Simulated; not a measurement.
**C₅H₈O₂: one molecule under many settings**

How do the results and run time of C₅H₈O₂ respond when the settings are drawn wide?

The runs use an electronic-structure code, Gaussian basis; the settings change from run to run.

### Step 1. The relaxed structure

The geometry comes from an earlier relaxation with PBE0-D4 in a triple-zeta def2 set; it is a stationary point, not always the lowest conformer.

15 atoms, charge 0, spin multiplicity 1.

Atoms are counted from 1 here; the program's logs count them from 0.

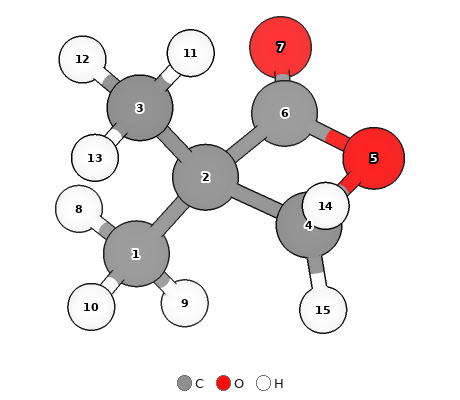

The structure; carbon grey, oxygen red, hydrogen white; atoms are numbered from 1 in the order of the file.

### Step 2. wB97/aug-pcseg-2

Set apart from the defaults: unrestricted orbitals, density fitting with cc-pVTZ-jkfit, a grid of angular degree 23.

File in.yaml:

```yaml
crystal:
  periodic: [false, false, false]
  atoms:
    - {symbol: C, position_ang: [-1.514433, 0.048604, 0.162763]}
    - {symbol: C, position_ang: [-0.003702, 0.012348, 0.035936]}
    - {symbol: C, position_ang: [0.613912, -1.149158, 0.790384]}
    - {symbol: C, position_ang: [0.557718, 0.273480, -1.369216]}
    - {symbol: O, position_ang: [1.135417, 1.532188, -0.925106]}
    - {symbol: C, position_ang: [0.661158, 1.352316, 0.338965]}
    - {symbol: O, position_ang: [0.790222, 2.070923, 1.272354]}
    - {symbol: H, position_ang: [-1.802516, 0.147066, 1.211251]}
    - {symbol: H, position_ang: [-1.944753, 0.889314, -0.385750]}
    - {symbol: H, position_ang: [-1.951308, -0.875232, -0.225206]}
    - {symbol: H, position_ang: [1.701326, -1.162549, 0.689434]}
    - {symbol: H, position_ang: [0.374712, -1.078227, 1.853287]}
    - {symbol: H, position_ang: [0.221775, -2.098158, 0.415577]}
    - {symbol: H, position_ang: [1.338355, -0.408307, -1.708783]}
    - {symbol: H, position_ang: [-0.177894, 0.445388, -2.155893]}
basis:
  gaussian: {orbitals: aug-pcseg-2, fitting: {mean_field: cc-pVTZ-jkfit}, final_grid: {core_spheres: 8, valence_spheres: 7, degree: 23}}
magnetization: {spin_polarized: true, initial_magnetization: 0}
hamiltonian: {xc: {name: wB97}}
```

Launch:

```
$ dft run in.yaml --threads 2 --pin off --events-out ev --progress --plain --max-ram 32768MiB --backend cuda --devices 0, --max-vram 18GiB
```

The log of the run:

```text
Functional definition: wB97
  name "wB97"
  cite "Chai & Head-Gordon, J. Chem. Phys. 128, 084106 (2008) doi:10.1063/1.2834918"
  cite "Becke, J. Chem. Phys. 107, 8554 (1997) doi:10.1063/1.475007"
  parameter omega = 0.4/bohr
  parameter cx1 = 1.13116
  parameter cx2 = -2.74915
  parameter cx3 = 12.0900
  parameter cx4 = -5.71642
  parameter css1 = -2.55352
  parameter css2 = 11.8926
  parameter css3 = -26.9452
  parameter css4 = 17.0927
  parameter cos1 = 3.99051
  parameter cos2 = -17.0066
  parameter cos3 = 1.07292
  parameter cos4 = 8.88211
  # The coefficients of nought are those of the uniform gas.
  exchange = spin_sum(e_x_unif_sr(omega)*poly(b97_u_x, 1, cx1, cx2, cx3, cx4)) + exact_x_lr(omega)
  correlation = spin_sum(e_c_pw_same_spin*poly(b97_u_same, 1, css1, css2, css3, css4))
      + integral(e_c_pw_opposite_spin*poly(b97_u_opposite, 1, cos1, cos2, cos3, cos4))
793 factors; integrals over basis functions are off by at most 7.8e-1 eV
793 factors; integrals over basis functions are off by at most 1.9e-2 eV
mean field evaluation 1: about -9404.7717 eV, gradient 4.1e1 eV
mean field evaluation 2: about -9407.2082 eV, gradient 3.7e1 eV
mean field evaluation 4: about -9411.4977 eV, gradient 2.3e0 eV
mean field evaluation 8: about -9411.5248 eV, gradient 7.0e-2 eV
mean field evaluation 16: about -9411.5249 eV, gradient 4.7e-5 eV
mean field -9411.52485462 eV, -345.8671590465 hartree, gradient 4.7e-5 eV, S^2 0.000000; 0 other end points of the search recorded, 0 dependent functions left out
reference -9411.52483729 eV, -345.8671584099 hartree; 27, 27 occupied and 479, 479 virtual orbitals, 793 factors
Total energy: -9411.52483729 eV, -345.8671584099 hartree
```

Run time: 14 s. Hardware: 1 × H100 (card shared with other runs) with 2 threads of AMD EPYC 7R13, shared host; peak host memory 1 GiB.

⟨S²⟩ 0.000.

### Step 3. PBE/def2-TZVPP

This run has unrestricted orbitals, D4 dispersion, high accuracy.

Changes to in.yaml since step 2:

```diff
@@ -19,4 +19,6 @@
 basis:
-  gaussian: {orbitals: aug-pcseg-2, fitting: {mean_field: cc-pVTZ-jkfit}, final_grid: {core_spheres: 8, valence_spheres: 7, degree: 23}}
+  gaussian: {orbitals: def2-TZVPP}
 magnetization: {spin_polarized: true, initial_magnetization: 0}
-hamiltonian: {xc: {name: wB97}}
+hamiltonian: {xc: {name: PBE}, dispersion: d4}
+accuracy: high
+output: {forces: true}
```

The command is unchanged.

The log of the run (excerpt; [...] marks lines left out):

```text
Functional definition: PBE
  name "PBE"
  cite "Perdew, Burke & Ernzerhof, Phys. Rev. Lett. 77, 3865 (1996) doi:10.1103/PhysRevLett.77.3865"
  parent pbe
[...]
5934 factors; integrals over basis functions are off by at most 5.1e-8 eV
[...]
mean field -9401.83365765 eV, -345.5110141267 hartree, gradient 9.6e-8 eV, S^2 0.000000; 0 other end points of the search recorded, 0 dependent functions left out
[...]
reference -9401.83366172 eV, -345.5110142763 hartree; 27, 27 occupied and 302, 302 virtual orbitals, 5934 factors
Total energy: -9402.17129578 eV, -345.5234220993 hartree
Atom 0 at    -1.514433     0.048604     0.162763 Å, force    -0.030177    -0.004417    -0.008066 eV/Å
Atom 1 at    -0.003702     0.012348     0.035936 Å, force    -0.095949    -0.162525     0.015677 eV/Å
Atom 2 at     0.613912    -1.149158     0.790384 Å, force     0.012701    -0.028685     0.004566 eV/Å
[...]
Atom 5 at     0.661158     1.352316     0.338965 Å, force    -0.266577    -0.560971    -0.167427 eV/Å
Atom 6 at     0.790222     2.070923     1.272354 Å, force     0.145193     0.796223     1.027202 eV/Å
Atom 7 at    -1.802516     0.147066     1.211251 Å, force    -0.068904     0.019601     0.207775 eV/Å
Atom 8 at    -1.944753     0.889314    -0.385750 Å, force    -0.097057     0.162691    -0.105519 eV/Å
Atom 9 at    -1.951308    -0.875232    -0.225206 Å, force    -0.102105    -0.181990    -0.070717 eV/Å
Atom 10 at     1.701326    -1.162549     0.689434 Å, force     0.215980    -0.013518    -0.013177 eV/Å
Atom 11 at     0.374712    -1.078227     1.853287 Å, force    -0.042356     0.004643     0.215645 eV/Å
Atom 12 at     0.221775    -2.098158     0.415577 Å, force    -0.072865    -0.198458    -0.062078 eV/Å
Atom 13 at     1.338355    -0.408307    -1.708783 Å, force     0.164800    -0.147955    -0.083741 eV/Å
Atom 14 at    -0.177894     0.445388    -2.155893 Å, force    -0.153420     0.031138    -0.177609 eV/Å
Dipole moment:    -0.296397    -0.707227    -0.344729 e Å
```

It took 15 s on 1 × H100 (card shared with other runs) with 2 threads of AMD EPYC 7R13, shared host; peak host memory 1.5 GiB.

Largest force 1.308 eV/Å, dipole 4.04 D, ⟨S²⟩ 0.000.

### Step 4. PBE0-DH/def2-TZVP

Options: atoms shaken by 0.08 Å, density fitting with def2-universal-jkfit.

File in.yaml:

```yaml
crystal:
  periodic: [false, false, false]
  atoms:
    - {symbol: C, position_ang: [-1.450736, -0.037850, 0.149418]}
    - {symbol: C, position_ang: [0.011609, 0.034545, -0.003448]}
    - {symbol: C, position_ang: [0.566631, -1.104046, 0.908568]}
    - {symbol: C, position_ang: [0.605989, 0.280384, -1.385065]}
    - {symbol: O, position_ang: [1.097818, 1.456106, -0.858126]}
    - {symbol: C, position_ang: [0.671674, 1.496613, 0.367905]}
    - {symbol: O, position_ang: [0.778120, 2.070767, 1.270652]}
    - {symbol: H, position_ang: [-1.761698, -0.042454, 1.050859]}
    - {symbol: H, position_ang: [-1.889612, 0.814584, -0.432655]}
    - {symbol: H, position_ang: [-1.872684, -0.807663, -0.191738]}
    - {symbol: H, position_ang: [1.705884, -1.143268, 0.751474]}
    - {symbol: H, position_ang: [0.410129, -1.025425, 1.784222]}
    - {symbol: H, position_ang: [0.360662, -2.072203, 0.399002]}
    - {symbol: H, position_ang: [1.238016, -0.417448, -1.786992]}
    - {symbol: H, position_ang: [-0.243586, 0.456759, -2.126873]}
basis:
  gaussian: {orbitals: def2-TZVP, fitting: {mean_field: def2-universal-jkfit}}
hamiltonian: {xc: {name: PBE0-DH}}
output: {forces: true}
```

Launch:

```
$ dft run in.yaml --threads 2 --pin off --events-out ev --progress --plain --max-ram 32768MiB --backend cpu
```

The log of the run (excerpt; [...] marks lines left out):

```text
Functional definition: PBE0-DH
  name "PBE0-DH"
  cite "Brémond & Adamo, J. Chem. Phys. 135, 024106 (2011) doi:10.1063/1.3604569"
  cite "Perdew, Burke & Ernzerhof, Phys. Rev. Lett. 77, 3865 (1996) doi:10.1103/PhysRevLett.77.3865"
[...]
673 factors; integrals over basis functions are off by at most 8.8e-1 eV
[...]
mean field -9393.08716020 eV, -345.1895862741 hartree, gradient 3.9e-6 eV, S^2 0.000000; 0 other end points of the search recorded, 0 dependent functions left out
7 core orbitals not correlated: weight in the atoms' cores, before any rotation towards them, 1.000 or more for the frozen orbitals, at most 0.000 for the correlated occupied ones
reference -9393.08718078 eV, -345.1895870305 hartree; 20, 20 occupied and 238, 238 virtual orbitals, 673 factors
second order -41.82558118 eV of doubles, -0.00000000 eV of singles
[...]
Atom 5 at     0.671674     1.496613     0.367905 Å, force    -4.209406   -13.196516    -9.953066 eV/Å
Atom 6 at     0.778120     2.070767     1.270652 Å, force     1.978099     8.733880    10.670377 eV/Å
Atom 7 at    -1.761698    -0.042454     1.050859 Å, force    -1.770037     0.802053     6.711735 eV/Å
Atom 8 at    -1.889612     0.814584    -0.432655 Å, force    -0.064922    -0.525394     0.781014 eV/Å
Atom 9 at    -1.872684    -0.807663    -0.191738 Å, force    -2.885182    -6.639846    -3.443511 eV/Å
Atom 10 at     1.705884    -1.143268     0.751474 Å, force    -1.289309     0.404678     0.603754 eV/Å
Atom 11 at     0.410129    -1.025425     1.784222 Å, force    -2.675144     0.875756    11.597009 eV/Å
Atom 12 at     0.360662    -2.072203     0.399002 Å, force    -0.690590     0.429073     0.971488 eV/Å
Atom 13 at     1.238016    -0.417448    -1.786992 Å, force     2.289445    -1.263179    -0.678256 eV/Å
Atom 14 at    -0.243586     0.456759    -2.126873 Å, force     1.288017     0.070691     0.748277 eV/Å
Dipole moment:    -0.210544    -0.546517    -0.314236 e Å
```

Run time: 23 s. Hardware: 2 threads of AMD EPYC 7R13, shared host; peak memory 0.73 GiB.

Largest force 17.057 eV/Å, dipole 3.19 D.

### Step 5. BCCD(T)/def2-TZVP

Set apart from the defaults: unrestricted orbitals, density fitting with cc-pVTZ-jkfit, correlated electrons set to outside_noble_gas, high accuracy.

File in.yaml:

```yaml
crystal:
  periodic: [false, false, false]
  atoms:
    - {symbol: C, position_ang: [-1.514433, 0.048604, 0.162763]}
    - {symbol: C, position_ang: [-0.003702, 0.012348, 0.035936]}
    - {symbol: C, position_ang: [0.613912, -1.149158, 0.790384]}
    - {symbol: C, position_ang: [0.557718, 0.273480, -1.369216]}
    - {symbol: O, position_ang: [1.135417, 1.532188, -0.925106]}
    - {symbol: C, position_ang: [0.661158, 1.352316, 0.338965]}
    - {symbol: O, position_ang: [0.790222, 2.070923, 1.272354]}
    - {symbol: H, position_ang: [-1.802516, 0.147066, 1.211251]}
    - {symbol: H, position_ang: [-1.944753, 0.889314, -0.385750]}
    - {symbol: H, position_ang: [-1.951308, -0.875232, -0.225206]}
    - {symbol: H, position_ang: [1.701326, -1.162549, 0.689434]}
    - {symbol: H, position_ang: [0.374712, -1.078227, 1.853287]}
    - {symbol: H, position_ang: [0.221775, -2.098158, 0.415577]}
    - {symbol: H, position_ang: [1.338355, -0.408307, -1.708783]}
    - {symbol: H, position_ang: [-0.177894, 0.445388, -2.155893]}
basis:
  gaussian: {orbitals: def2-TZVP, fitting: {mean_field: cc-pVTZ-jkfit}}
magnetization: {spin_polarized: true, initial_magnetization: 0}
hamiltonian: {xc: {name: HF}}
correlation: {method: bccd_t, electrons: outside_noble_gas}
accuracy: high
```

Launch:

```
$ dft run in.yaml --threads 2 --pin off --events-out ev --progress --plain --max-ram 32768MiB --backend cuda --devices 0, --max-vram 18GiB
```

The log of the run (excerpt; [...] marks lines left out):

```text
Functional definition: HF
  name "HF"
  cite "Fock, Z. Phys. 61, 126 (1930) doi:10.1007/BF01340294"
  parent pbe
[...]
793 factors; integrals over basis functions are off by at most 6.9e-1 eV
[...]
mean field -9356.61983988 eV, -343.8494369709 hartree, gradient 3.1e-8 eV, S^2 0.000000; 0 other end points of the search recorded, 0 dependent functions left out
7 core orbitals not correlated: weight in the atoms' cores, before any rotation towards them, 1.000 or more for the frozen orbitals, at most 0.000 for the correlated occupied ones
reference -9356.61983988 eV, -343.8494369709 hartree; 20, 20 occupied and 238, 238 virtual orbitals, 793 factors
second order -34.69574984 eV of doubles, -0.00000000 eV of singles
cycle   1  -34.66575914 eV  change    3.0e-2 eV  update   1.4e-1
[...]
cycle  21  -35.71018589 eV  change    4.7e-9 eV  update   2.6e-9
perturbative correction -1.65898566 eV, -0.0609665983 hartree
Total energy: -9393.98901143 eV, -345.2227286956 hartree
```

Run time: 46 s. Hardware: 1 × H100 (card shared with other runs) with 2 threads of AMD EPYC 7R13, shared host; peak host memory 0.81 GiB.

⟨S²⟩ 0.000.

### Step 6. B97M-V/ANO-RCC-VTZP

Options: density fitting with cc-pVTZ-jkfit.

Changes to in.yaml since step 5:

```diff
@@ -19,6 +19,4 @@
 basis:
-  gaussian: {orbitals: def2-TZVP, fitting: {mean_field: cc-pVTZ-jkfit}}
-magnetization: {spin_polarized: true, initial_magnetization: 0}
-hamiltonian: {xc: {name: HF}}
-correlation: {method: bccd_t, electrons: outside_noble_gas}
-accuracy: high
+  gaussian: {orbitals: ANO-RCC-VTZP, fitting: {mean_field: cc-pVTZ-jkfit}}
+hamiltonian: {xc: {name: B97M-V}}
+output: {forces: true}
```

The command is unchanged.

The log of the run (excerpt; [...] marks lines left out):

```text
Functional definition: B97M-V
  name "B97M-V"
  cite "Mardirossian & Head-Gordon, J. Chem. Phys. 142, 074111 (2015) doi:10.1063/1.4907719"
  cite "Becke, J. Chem. Phys. 107, 8554 (1997) doi:10.1063/1.475007"
  cite "Vydrov & Van Voorhis, J. Chem. Phys. 133, 244103 (2010) doi:10.1063/1.3521275"
  # Of w^i u^j: cxij and so on, Table III.
[...]
  gx(w, u) = cx00 + cx01*u + cx02*u^2 + (cx10 + cx11*u)*w
  gss(w, u) = css00 + css02*u^2 + css10*w + (css32*w^3 + css42*w^4)*u^2
  gos(w, u) = cos00 + cos01*u + cos03*u^3 + cos10*w + cos32*w^3*u^2
[...]
      + integral(e_c_pw_mod_opposite_spin*gos(b97_w_opposite, b97_u_opposite)) + vv10(b, c)
793 factors; integrals over basis functions are off by at most 4.1e-1 eV
[...]
mean field -9417.41336861 eV, -346.0835579443 hartree, gradient 3.2e-5 eV, S^2 0.000000; 0 other end points of the search recorded, 0 dependent functions left out
[...]
Atom 5 at     0.661158     1.352316     0.338965 Å, force    -0.115016    -0.170923     0.062887 eV/Å
Atom 6 at     0.790222     2.070923     1.272354 Å, force     0.013901     0.021805    -0.005101 eV/Å
Atom 7 at    -1.802516     0.147066     1.211251 Å, force     0.046589    -0.022221    -0.189697 eV/Å
Atom 8 at    -1.944753     0.889314    -0.385750 Å, force     0.077864    -0.154218     0.096342 eV/Å
Atom 9 at    -1.951308    -0.875232    -0.225206 Å, force     0.068484     0.161166     0.070335 eV/Å
Atom 10 at     1.701326    -1.162549     0.689434 Å, force    -0.197259     0.000573     0.015234 eV/Å
Atom 11 at     0.374712    -1.078227     1.853287 Å, force     0.042048    -0.019674    -0.190994 eV/Å
Atom 12 at     0.221775    -2.098158     0.415577 Å, force     0.070546     0.159987     0.070971 eV/Å
Atom 13 at     1.338355    -0.408307    -1.708783 Å, force    -0.137440     0.142562     0.055070 eV/Å
Atom 14 at    -0.177894     0.445388    -2.155893 Å, force     0.149592    -0.019121     0.139675 eV/Å
Dipole moment:    -0.311506    -0.737135    -0.350585 e Å
```

Run time: 21 s. Hardware: 1 × H100 (card shared with other runs) with 2 threads of AMD EPYC 7R13, shared host; peak host memory 0.98 GiB.

Largest force 0.350 eV/Å, dipole 4.20 D.

### Step 7. B3LYP/x2c-TZVPPall

Options: unrestricted orbitals, D3(BJ) dispersion.

Changes to in.yaml since step 6:

```diff
@@ -19,4 +19,4 @@
 basis:
-  gaussian: {orbitals: ANO-RCC-VTZP, fitting: {mean_field: cc-pVTZ-jkfit}}
-hamiltonian: {xc: {name: B97M-V}}
-output: {forces: true}
+  gaussian: {orbitals: x2c-TZVPPall}
+magnetization: {spin_polarized: true, initial_magnetization: 0}
+hamiltonian: {xc: {name: B3LYP}, dispersion: d3bj}
```

Same command.

The log of the run (excerpt; [...] marks lines left out):

```text
Functional definition: B3LYP
  name "B3LYP"
  cite "Stephens, Devlin, Chabalowski & Frisch, J. Phys. Chem. 98, 11623 (1994) doi:10.1021/j100096a001"
  cite "Becke, Phys. Rev. A 38, 3098 (1988) doi:10.1103/PhysRevA.38.3098"
  cite "Lee, Yang & Parr, Phys. Rev. B 37, 785 (1988) doi:10.1103/PhysRevB.37.785"
  cite "Vosko, Wilk & Nusair, Can. J. Phys. 58, 1200 (1980) doi:10.1139/p80-159"
[...]
1674 factors; their error is unknown
[...]
mean field -9418.19916526 eV, -346.1124354385 hartree, gradient 7.1e-5 eV, S^2 0.000000; 0 other end points of the search recorded, 0 dependent functions left out
reference -9418.19945761 eV, -346.1124461823 hartree; 27, 27 occupied and 302, 302 virtual orbitals, 1674 factors
Total energy: -9418.77287477 eV, -346.1335188744 hartree
Relativity: scalar
```

Wall time 15 s (1 × H100 (card shared with other runs) with 2 threads of AMD EPYC 7R13, shared host); peak host memory 0.9 GiB.

⟨S²⟩ 0.000.

### Step 8. r2SCANh/def2-mTZVPP

Set apart from the defaults: atoms shaken by 0.08 Å, a point charge of 0.50 e beside it, high accuracy.

File in.yaml:

```yaml
crystal:
  periodic: [false, false, false]
  atoms:
    - {symbol: C, position_ang: [-1.509425, 0.173573, 0.123258]}
    - {symbol: C, position_ang: [0.065087, 0.012445, 0.014505]}
    - {symbol: C, position_ang: [0.590751, -1.302014, 0.615190]}
    - {symbol: C, position_ang: [0.457979, 0.306256, -1.370897]}
    - {symbol: O, position_ang: [1.178379, 1.462269, -0.917247]}
    - {symbol: C, position_ang: [0.741888, 1.159524, 0.319269]}
    - {symbol: O, position_ang: [0.767889, 2.132095, 1.199815]}
    - {symbol: H, position_ang: [-1.877549, 0.173072, 1.300866]}
    - {symbol: H, position_ang: [-2.075648, 0.785246, -0.368846]}
    - {symbol: H, position_ang: [-1.878920, -0.890260, -0.265195]}
    - {symbol: H, position_ang: [1.681140, -1.242304, 0.769474]}
    - {symbol: H, position_ang: [0.335756, -1.055531, 1.937329]}
    - {symbol: H, position_ang: [0.235302, -2.057441, 0.416837]}
    - {symbol: H, position_ang: [1.460150, -0.459371, -1.799416]}
    - {symbol: H, position_ang: [-0.228269, 0.429040, -2.226452]}
basis:
  gaussian: {orbitals: def2-mTZVPP, point_charges: [{charge: 0.50, position_ang: [4.818, 0.995, 0.684]}]}
hamiltonian: {xc: {name: r2SCANh}}
accuracy: high
output: {forces: true}
```

Launch:

```
$ dft run in.yaml --threads 2 --pin off --events-out ev --progress --plain --max-ram 32768MiB --backend cpu
```

The log of the run (excerpt; [...] marks lines left out):

```text
Functional definition: r2SCANh
  name "r2SCANh"
  cite "Bursch, Neugebauer, Ehlert & Grimme, J. Chem. Phys. 156, 134105 (2022) doi:10.1063/5.0086040"
  cite "Furness, Kaplan, Ning, Perdew & Sun, J. Phys. Chem. Lett. 11, 8208 (2020) doi:10.1021/acs.jpclett.0c02405"
  cite "Furness, Kaplan, Ning, Perdew & Sun, J. Phys. Chem. Lett. 11, 9248 (2020) doi:10.1021/acs.jpclett.0c03077"
  parent r2scan
[...]
4062 factors; integrals over basis functions are off by at most 6.3e-9 eV
[...]
mean field -9401.53179413 eV, -345.4999208471 hartree, gradient 3.4e-8 eV, S^2 0.000000; 0 other end points of the search recorded, 0 dependent functions left out
[...]
reference -9401.53179485 eV, -345.4999208738 hartree; 27, 27 occupied and 156, 156 virtual orbitals, 4062 factors
Total energy: -9401.53179485 eV, -345.4999208738 hartree
[...]
Atom 5 at     0.741888     1.159524     0.319269 Å, force     2.030310    11.662856     5.299437 eV/Å
Atom 6 at     0.767889     2.132095     1.199815 Å, force     0.160440    -5.780829    -3.084204 eV/Å
Atom 7 at    -1.877549     0.173072     1.300866 Å, force     1.157241     0.153860    -3.045322 eV/Å
Atom 8 at    -2.075648     0.785246    -0.368846 Å, force    -2.326605     4.520117    -3.180751 eV/Å
Atom 9 at    -1.878920    -0.890260    -0.265195 Å, force     0.587639     2.015316     0.853708 eV/Å
Atom 10 at     1.681140    -1.242304     0.769474 Å, force    -0.374420    -0.472451    -0.910688 eV/Å
Atom 11 at     0.335756    -1.055531     1.937329 Å, force     0.359329    -1.144156    -3.835401 eV/Å
Atom 12 at     0.235302    -2.057441     0.416837 Å, force    -6.586936   -13.946039    -4.150656 eV/Å
Atom 13 at     1.460150    -0.459371    -1.799416 Å, force    -3.333355     1.712677     0.979530 eV/Å
Atom 14 at    -0.228269     0.429040    -2.226452 Å, force     0.134362     0.328757     0.731890 eV/Å
Dipole moment:    -0.539014    -0.909310    -0.473115 e Å
```

Run time: 34 s. Hardware: 2 threads of AMD EPYC 7R13, shared host; peak memory 1.3 GiB.

Largest force 20.027 eV/Å, dipole 5.56 D.

[end of part 1 of 2]
